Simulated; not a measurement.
# Bands of MoSe₂ along high-symmetry lines, by element

A single layer of MoSe₂ with a hexagonal cell, 3.3 Å from its lowest to its highest nuclei, a = 3.244 Å in the plane. An LDA calculation with spin–orbit coupling by the program (a plane-wave cutoff of 420 eV and 12 × 12 × 1 k-points). The size of the dots shows how much of each state lies on each element, as shares of the weight projected on atoms.

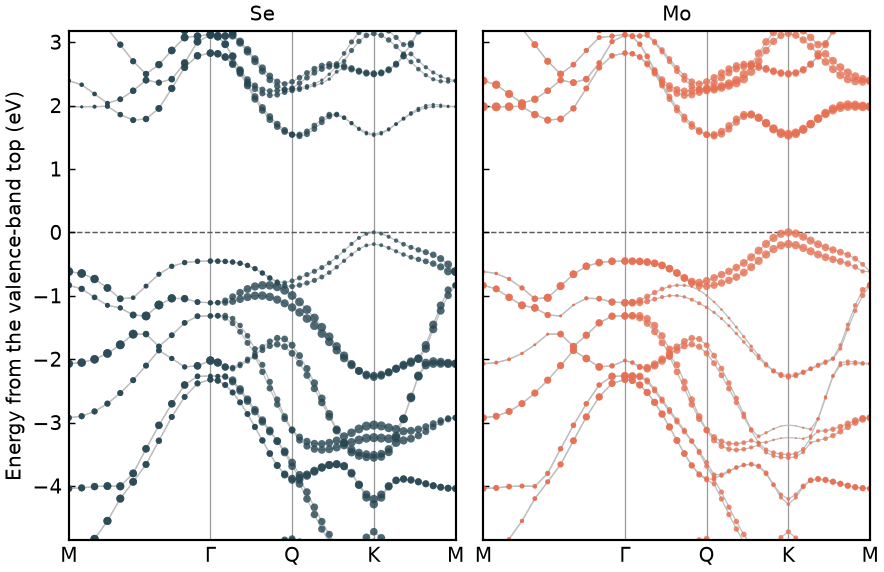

At the valence-band top, at K, 81 % of the weight lies on Mo and 19 % on Se. At the conduction-band bottom, between Q and K (about 9 % of the way from Q), 56 % of the weight lies on Mo and 44 % on Se. Along this path the valence-band top lies at K and the conduction-band bottom between Q and K (about 9 % of the way from Q). That makes an indirect gap of 1.52 eV. Vertical transitions start at 1.53 eV, at K. Another minimum, at K, lies only 11 meV higher. Gaps from LDA tend to fall short of measured ones, often by a third or more.

Run time: 39 s on 4 threads of Arm Neoverse V2, shared host (SCF, fields at the nuclei and bands, LDA, spin-orbit, MoSe2, 3 atoms, k-mesh 12×12×1, cutoff 420 eV).
